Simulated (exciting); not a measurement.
CaTiO3 (perovskite at 1598 K), space group I4/mcm, O K edge of atom 5, with 2 Ti at 1.95 Å (bent, 170°, site symmetry m2m); the tensor is averaged over the atoms equivalent by symmetry. Method: exciting, all-electron LAPW+lo, LDA, exchange and screened direct term (singlet BSE), 2×2×3 shifted k points, 60 conduction bands, |G+q| up to 3 bohr⁻¹, full RPA screening with nempty = 92, Lorentzian half width 0.45 eV.

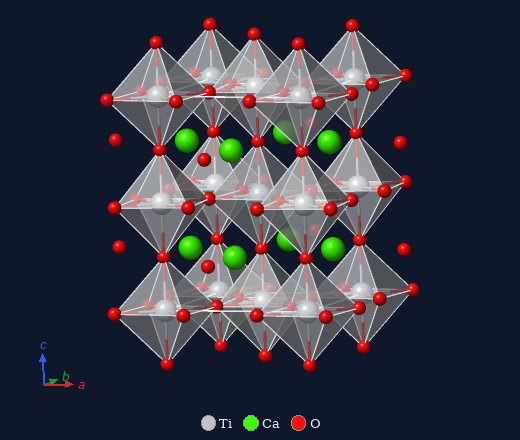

The structure (titanium light grey, calcium green, oxygen red). Some periodic images of atoms are drawn too.

```xyz
10
Lattice="-2.7492 2.7492 3.8914 2.7492 -2.7492 3.8914 2.7492 2.7492 -3.8914" Properties=species:S:1:pos:R:3 pbc="T T T"
Ti    0.0000    0.0000    3.8914
Ti    0.0000    0.0000    0.0000
Ca    2.7492    0.0000    1.9457
Ca    0.0000    2.7492    1.9457
O     1.2558    1.4934    3.8914
O     1.4934   -1.2558    3.8914
O     1.4934    1.2558    0.0000
O     1.2558    4.0050    0.0000
O     0.0000    0.0000    5.8371
O     0.0000    0.0000    1.9457
```

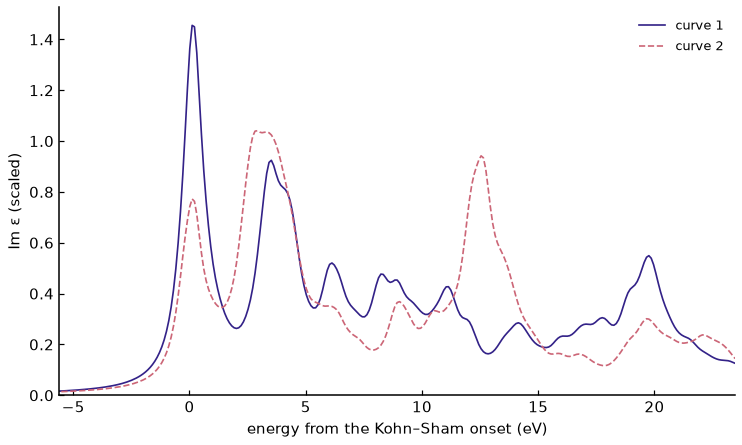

Energy from the Kohn–Sham onset, core level to the lowest empty state found on the meshes used; scaled to the maximum of the polarisation mean.

Q: The curves are the diagonal elements of Im ε for ε ∥ c and ⊥ c. Which is which?

Curve 1: ε ∥ c, maxima 0.1 eV (1.46), 3.5 eV (0.92) and 19.8 eV (0.55); 5 lower ones aren't listed. Curve 2: ε ⊥ c, maxima 0.1 eV (0.77), 2.9 eV (1.04) and 12.5 eV (0.94); 3 lower ones aren't listed. A K edge probes the empty p states along ε, which follow the bonds' lengths and directions.

Wall times of the underlying runs (exciting, LDA, LAPW, CaTiO3, 10 atoms), all on 2 MPI ranks of Intel Xeon at 2.50GHz (Skylake/Cascade Lake), shared host:

| run | k-mesh | empty bands | wall time |
| --- | --- | --- | --- |
| SCF | 3×3×4 | – | 13 min |
| core-level BSE, from stored matrix elements | 2×2×3 | 60 | 25 min |

Each time is that of one step. Some steps read the files of earlier runs, which need not all be listed here.

[Banner, clock and machine lines of the logs are left out without a mark of their own.]

[Logs are printed without paths, hosts, clocks, repeated set-up lines and the standing remarks that a program may print on its own settings, such as how far it seeks lower states.]

[Hosts, paths, dates, database ids (printed as entryN), source tags and the programs' standing remarks are cut or masked in the printed files.]
